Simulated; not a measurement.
# TlF: a single-point run

Aim: a sound single-point run of TlF. The structure is shown as the input types it.

Computed with an electronic-structure code (density functional or hybrid calculation with the settings of its input, plane waves (as first typed), unless a step's input says otherwise).

## Step 1: Starting point

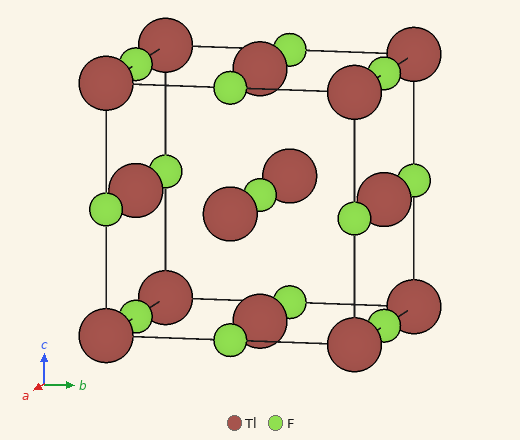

Start, viewed slightly off an axis; thallium brown, fluorine green. Atoms on the faces are drawn again on the opposite ones. The cell drawn here is the conventional one, which holds 4 of the cells typed in the input.

The cell carries a charge of -0.05 e.

Structure file:

```cif
data_structure
_symmetry_space_group_name_H-M 'P 1'
_symmetry_Int_Tables_number 1
_cell_length_a 3.8982
_cell_length_b 3.8980
_cell_length_c 3.8979
_cell_angle_alpha 60.005
_cell_angle_beta 59.999
_cell_angle_gamma 59.996
_cell_volume 41.88
loop_
_atom_site_label
_atom_site_type_symbol
_atom_site_fract_x
_atom_site_fract_y
_atom_site_fract_z
_atom_site_occupancy
Tl1 Tl 0.00000 0.00000 0.00000 1
F1 F 0.50000 0.50000 0.50000 1
```

## Step 2: The run

Input file input.yaml:

```yaml
crystal:
  lattice:
    - [0.0, 2.7563748154, 2.7565477209]
    - [2.7560686231, 0.0, 2.7565477209]
    - [2.7560686231, 2.7563748154, 0.0]
  atoms:
    - { symbol: Tl, position: [0.0, 0.0, 0.0] }
    - { symbol: F, position: [0.5, 0.5, 0.5] }
kpoints:
  mp_grid: { grid: [6, 6, 6] }
hamiltonian:
  xc: pbe
scf:
  occupations: { method: fixed }
  n_extra_bands: 4
  max_iter: 73
output:
  forces: true
  stress: true
  eigenvalues: true
total_charge: -0.05
```

The run is started by

```console
$ dft run input.yaml --threads 4 --pin off --max-ram 3686MiB --backend cpu --events-out ev --progress --plain --runs-dir out
```

Q: Will this input give a usable result? If not, why, and what should change?

The run ended at the input check. It says: «inconsistent input (total_charge, scf.occupations.method): -0.05 gives a fractional electron count (20.050) which fixed/explicit occupations and the σ = 0 step fill (a smearing width below the step floor) cannot realise ...»

The typed charge leaves an electron count that fixed occupations can't fill in whole bands.

Remedy: remove the charge, or use smearing if the charged cell is meant.

Run time: the run behind this (2 atoms in its input) lasted 0.03 s of wall time on 4 threads (processor not recorded). The program was a development build.
